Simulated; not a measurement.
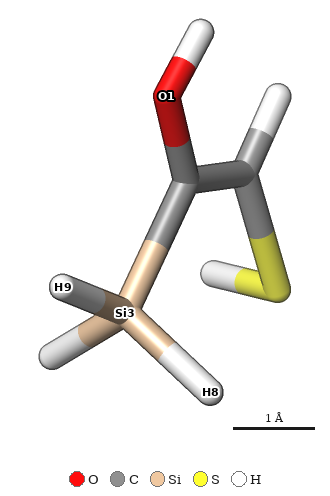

The structure as given in the input (stick view, seen at a tilt; atoms are numbered from 1 in the order of the input).

Molecular dynamics, with input and output: C₂H₆OSSi (part 1 of 2)

The run: molecular dynamics of C₂H₆OSSi. Method and program: RKS BLYP/def2-SVP.

The geometry comes from this level: PBE0-D4/def2-TZVP. Figures and captions count atoms from 1; the log counts them from 0 in places.

**Input**
```yaml
crystal:
  periodic: [false, false, false]
  atoms:
    - {symbol: O, position_ang: [-0.872158, 1.523178, 0.926197]}
    - {symbol: C, position_ang: [-0.273694, 0.550845, 0.195745]}
    - {symbol: Si, position_ang: [0.842731, -0.601913, 1.201697]}
    - {symbol: C, position_ang: [-0.458640, 0.407193, -1.121949]}
    - {symbol: S, position_ang: [0.486116, -0.768463, -2.017264]}
    - {symbol: H, position_ang: [-1.416344, 2.074111, 0.349722]}
    - {symbol: H, position_ang: [0.387873, -2.005909, 1.061391]}
    - {symbol: H, position_ang: [2.258467, -0.476324, 0.778830]}
    - {symbol: H, position_ang: [0.717136, -0.178980, 2.619993]}
    - {symbol: H, position_ang: [-1.113469, 1.072240, -1.683543]}
    - {symbol: H, position_ang: [-0.492614, -1.652979, -2.290220]}
basis:
  gaussian: {orbitals: def2-SVP}
hamiltonian: {xc: {name: BLYP}}
md: {timestep: 1 fs, n_steps: 50, ensemble: nvt_nose_hoover, temperature: 700, initial_velocities: maxwell_boltzmann, seed: 375}
```

Run on 4 threads of Arm Neoverse V1, 23 GiB of memory available, shared host.

Launched with:
```bash
dft run in.yaml --threads 4 --pin off --events-out ev --progress --plain --max-ram 10444MiB
```

**The program's output**
```
Functional definition: BLYP
  name "BLYP"
  cite "Becke, Phys. Rev. A 38, 3098 (1988) doi:10.1103/PhysRevA.38.3098"
  cite "Lee, Yang & Parr, Phys. Rev. B 37, 785 (1988) doi:10.1103/PhysRevB.37.785"
  parameter beta = 0.0042
  parameter a = 0.04918
  parameter b = 0.132
  parameter c = 0.2533
  parameter d = 0.349
  exchange = b88_x(beta = beta)
  correlation = lyp_c(a = a, b = b, c = c, d = d)
1208 factors; their error is unknown
mean field evaluation 1: about -22912.1865 eV, gradient 5.7e1 eV
mean field evaluation 2: about -22889.4851 eV, gradient 1.1e2 eV
mean field evaluation 4: about -22919.1162 eV, gradient 1.8e1 eV
mean field evaluation 8: about -22919.9633 eV, gradient 1.0e-1 eV
mean field evaluation 16: about -22919.8834 eV, gradient 6.3e-5 eV
mean field -22919.88336488 eV, -842.2901780044 hartree, gradient 6.3e-5 eV, S^2 0.000000; 0 other end points of the search recorded, 0 dependent functions left out
the calculation of the forces begins
reference -22919.88370914 eV, -842.2901906559 hartree; 28, 28 occupied and 80, 80 virtual orbitals, 1208 factors
md step     0: t =     0.00 fs  T =   700.0 K  F+E_penalty+E_count = -22919.88336488 eV  E_kin = 0.814338 eV  conserved = -22919.06902689 eV  (28 SCF iters)
these checks for a lower state are left out or cut short: starts, cluster_reference, orbital_swaps, neighbouring_geometries, increment
1208 factors; their error is unknown
mean field -22919.85909928 eV, -842.2892862599 hartree, gradient 1.8e-5 eV, S^2 0.000000; 0 other end points of the search recorded, 0 dependent functions left out
the calculation of the forces begins
reference -22919.85944540 eV, -842.2892989799 hartree; 28, 28 occupied and 80, 80 virtual orbitals, 1208 factors
md step     1: t =     1.00 fs  T =   681.5 K  F+E_penalty+E_count = -22919.85909928 eV  E_kin = 0.792814 eV  conserved = -22919.06628610 eV  (31 SCF iters)
[... from here on the SCF iterations and repeated set-up lines of each step are left out, up to the last step ...]
md step     2: t =     2.00 fs  T =   560.7 K  F+E_penalty+E_count = -22919.70952754 eV  E_kin = 0.652323 eV  conserved = -22919.05721162 eV  (31 SCF iters)
md step     3: t =     3.00 fs  T =   443.4 K  F+E_penalty+E_count = -22919.56724565 eV  E_kin = 0.515818 eV  conserved = -22919.05146259 eV  (31 SCF iters)
md step     4: t =     4.00 fs  T =   403.3 K  F+E_penalty+E_count = -22919.52129090 eV  E_kin = 0.469124 eV  conserved = -22919.05226030 eV  (31 SCF iters)
md step     5: t =     5.00 fs  T =   430.7 K  F+E_penalty+E_count = -22919.55949039 eV  E_kin = 0.501010 eV  conserved = -22919.05867216 eV  (31 SCF iters)
md step     6: t =     6.00 fs  T =   449.8 K  F+E_penalty+E_count = -22919.58687296 eV  E_kin = 0.523290 eV  conserved = -22919.06391782 eV  (31 SCF iters)
md step     7: t =     7.00 fs  T =   413.9 K  F+E_penalty+E_count = -22919.53858929 eV  E_kin = 0.481524 eV  conserved = -22919.05757784 eV  (31 SCF iters)
md step     8: t =     8.00 fs  T =   386.2 K  F+E_penalty+E_count = -22919.50275672 eV  E_kin = 0.449264 eV  conserved = -22919.05420766 eV  (31 SCF iters)
md step     9: t =     9.00 fs  T =   393.7 K  F+E_penalty+E_count = -22919.52014890 eV  E_kin = 0.458000 eV  conserved = -22919.06310151 eV  (31 SCF iters)
md step    10: t =    10.00 fs  T =   362.0 K  F+E_penalty+E_count = -22919.48099804 eV  E_kin = 0.421123 eV  conserved = -22919.06109600 eV  (31 SCF iters)
md step    11: t =    11.00 fs  T =   301.9 K  F+E_penalty+E_count = -22919.40290278 eV  E_kin = 0.351167 eV  conserved = -22919.05323086 eV  (31 SCF iters)
md step    12: t =    12.00 fs  T =   297.1 K  F+E_penalty+E_count = -22919.39496956 eV  E_kin = 0.345573 eV  conserved = -22919.05117895 eV  (33 SCF iters)
md step    13: t =    13.00 fs  T =   374.9 K  F+E_penalty+E_count = -22919.48970653 eV  E_kin = 0.436093 eV  conserved = -22919.05576356 eV  (32 SCF iters)
md step    14: t =    14.00 fs  T =   479.0 K  F+E_penalty+E_count = -22919.61759904 eV  E_kin = 0.557243 eV  conserved = -22919.06301859 eV  (31 SCF iters)
md step    15: t =    15.00 fs  T =   518.1 K  F+E_penalty+E_count = -22919.66697237 eV  E_kin = 0.602690 eV  conserved = -22919.06758235 eV  (31 SCF iters)
md step    16: t =    16.00 fs  T =   452.1 K  F+E_penalty+E_count = -22919.58189460 eV  E_kin = 0.525986 eV  conserved = -22919.05985960 eV  (31 SCF iters)
md step    17: t =    17.00 fs  T =   374.2 K  F+E_penalty+E_count = -22919.48139738 eV  E_kin = 0.435363 eV  conserved = -22919.05057409 eV  (31 SCF iters)
md step    18: t =    18.00 fs  T =   374.0 K  F+E_penalty+E_count = -22919.48813977 eV  E_kin = 0.435101 eV  conserved = -22919.05815318 eV  (32 SCF iters)
md step    19: t =    19.00 fs  T =   391.8 K  F+E_penalty+E_count = -22919.51091807 eV  E_kin = 0.455815 eV  conserved = -22919.06084898 eV  (31 SCF iters)
md step    20: t =    20.00 fs  T =   384.1 K  F+E_penalty+E_count = -22919.49749879 eV  E_kin = 0.446851 eV  conserved = -22919.05707353 eV  (33 SCF iters)
md step    21: t =    21.00 fs  T =   380.7 K  F+E_penalty+E_count = -22919.49197330 eV  E_kin = 0.442912 eV  conserved = -22919.05619857 eV  (33 SCF iters)
md step    22: t =    22.00 fs  T =   393.6 K  F+E_penalty+E_count = -22919.50864736 eV  E_kin = 0.457930 eV  conserved = -22919.05861753 eV  (32 SCF iters)
md step    23: t =    23.00 fs  T =   396.3 K  F+E_penalty+E_count = -22919.51352379 eV  E_kin = 0.461003 eV  conserved = -22919.06124141 eV  (32 SCF iters)
md step    24: t =    24.00 fs  T =   357.9 K  F+E_penalty+E_count = -22919.46839451 eV  E_kin = 0.416374 eV  conserved = -22919.06156485 eV  (32 SCF iters)
md step    25: t =    25.00 fs  T =   288.0 K  F+E_penalty+E_count = -22919.37966722 eV  E_kin = 0.335026 eV  conserved = -22919.05492841 eV  (32 SCF iters)
md step    26: t =    26.00 fs  T =   271.2 K  F+E_penalty+E_count = -22919.35383827 eV  E_kin = 0.315506 eV  conserved = -22919.04930319 eV  (32 SCF iters)
md step    27: t =    27.00 fs  T =   351.9 K  F+E_penalty+E_count = -22919.45789048 eV  E_kin = 0.409341 eV  conserved = -22919.06032865 eV  (33 SCF iters)
md step    28: t =    28.00 fs  T =   423.1 K  F+E_penalty+E_count = -22919.54453100 eV  E_kin = 0.492217 eV  conserved = -22919.06514447 eV  (31 SCF iters)
md step    29: t =    29.00 fs  T =   415.1 K  F+E_penalty+E_count = -22919.52859055 eV  E_kin = 0.482961 eV  conserved = -22919.05964024 eV  (31 SCF iters)
md step    30: t =    30.00 fs  T =   377.9 K  F+E_penalty+E_count = -22919.47887983 eV  E_kin = 0.439631 eV  conserved = -22919.05441524 eV  (32 SCF iters)
md step    31: t =    31.00 fs  T =   377.2 K  F+E_penalty+E_count = -22919.47573239 eV  E_kin = 0.438865 eV  conserved = -22919.05317902 eV  (32 SCF iters)
md step    32: t =    32.00 fs  T =   429.7 K  F+E_penalty+E_count = -22919.53898234 eV  E_kin = 0.499921 eV  conserved = -22919.05664230 eV  (32 SCF iters)
md step    33: t =    33.00 fs  T =   491.4 K  F+E_penalty+E_count = -22919.61517317 eV  E_kin = 0.571714 eV  conserved = -22919.06253508 eV  (31 SCF iters)
md step    34: t =    34.00 fs  T =   501.5 K  F+E_penalty+E_count = -22919.62424765 eV  E_kin = 0.583403 eV  conserved = -22919.06157111 eV  (31 SCF iters)
md step    35: t =    35.00 fs  T =   482.7 K  F+E_penalty+E_count = -22919.59249405 eV  E_kin = 0.561506 eV  conserved = -22919.05338794 eV  (31 SCF iters)
md step    36: t =    36.00 fs  T =   506.5 K  F+E_penalty+E_count = -22919.62402592 eV  E_kin = 0.589179 eV  conserved = -22919.05896937 eV  (31 SCF iters)
md step    37: t =    37.00 fs  T =   531.2 K  F+E_penalty+E_count = -22919.65489785 eV  E_kin = 0.618009 eV  conserved = -22919.06285734 eV  (31 SCF iters)
md step    38: t =    38.00 fs  T =   510.6 K  F+E_penalty+E_count = -22919.62410497 eV  E_kin = 0.593968 eV  conserved = -22919.05799465 eV  (31 SCF iters)
md step    39: t =    39.00 fs  T =   482.0 K  F+E_penalty+E_count = -22919.58713334 eV  E_kin = 0.560677 eV  conserved = -22919.05615063 eV  (31 SCF iters)
md step    40: t =    40.00 fs  T =   471.6 K  F+E_penalty+E_count = -22919.57399644 eV  E_kin = 0.548585 eV  conserved = -22919.05690949 eV  (31 SCF iters)
md step    41: t =    41.00 fs  T =   472.8 K  F+E_penalty+E_count = -22919.57444393 eV  E_kin = 0.550053 eV  conserved = -22919.05771734 eV  (31 SCF iters)
md step    42: t =    42.00 fs  T =   468.5 K  F+E_penalty+E_count = -22919.56987948 eV  E_kin = 0.545064 eV  conserved = -22919.06000598 eV  (31 SCF iters)
md step    43: t =    43.00 fs  T =   432.1 K  F+E_penalty+E_count = -22919.52604612 eV  E_kin = 0.502656 eV  conserved = -22919.06040532 eV  (31 SCF iters)
md step    44: t =    44.00 fs  T =   375.3 K  F+E_penalty+E_count = -22919.45046535 eV  E_kin = 0.436649 eV  conserved = -22919.05250857 eV  (31 SCF iters)
md step    45: t =    45.00 fs  T =   374.2 K  F+E_penalty+E_count = -22919.44846145 eV  E_kin = 0.435330 eV  conserved = -22919.05342621 eV  (31 SCF iters)
md step    46: t =    46.00 fs  T =   415.7 K  F+E_penalty+E_count = -22919.50504422 eV  E_kin = 0.483577 eV  conserved = -22919.06349850 eV  (31 SCF iters)
md step    47: t =    47.00 fs  T =   400.5 K  F+E_penalty+E_count = -22919.48476807 eV  E_kin = 0.465969 eV  conserved = -22919.06267005 eV  (31 SCF iters)
md step    48: t =    48.00 fs  T =   323.2 K  F+E_penalty+E_count = -22919.38708624 eV  E_kin = 0.376000 eV  conserved = -22919.05663052 eV  (33 SCF iters)
md step    49: t =    49.00 fs  T =   253.4 K  F+E_penalty+E_count = -22919.30061365 eV  E_kin = 0.294840 eV  conserved = -22919.05269122 eV  (33 SCF iters)
these checks for a lower state are left out or cut short: starts, cluster_reference, orbital_swaps, neighbouring_geometries, increment
1208 factors; their error is unknown
mean field -22919.29020496 eV, -842.2683797795 hartree, gradient 1.3e-5 eV, S^2 0.000000; 0 other end points of the search recorded, 0 dependent functions left out
the calculation of the forces begins
reference -22919.29054777 eV, -842.2683923775 hartree; 28, 28 occupied and 80, 80 virtual orbitals, 1208 factors
1208 factors; their error is unknown
mean field evaluation 416: about -22917.7866 eV, gradient 2.6e1 eV
mean field -22919.29020496 eV, -842.2683797795 hartree, gradient 1.3e-5 eV, S^2 0.000000; 1 other end points of the search recorded, 0 dependent functions left out
the calculation of the forces begins
reference -22919.29054777 eV, -842.2683923775 hartree; 28, 28 occupied and 80, 80 virtual orbitals, 1208 factors
md step    50: t =    50.00 fs  T =   245.8 K  F+E_penalty+E_count = -22919.29020496 eV  E_kin = 0.285930 eV  conserved = -22919.05242260 eV  (30 SCF iters)
```

The run behind this (11 atoms in its input) took 57 s of wall time on 4 threads of Arm Neoverse V1. The machine was shared with other jobs. The program was a development build.
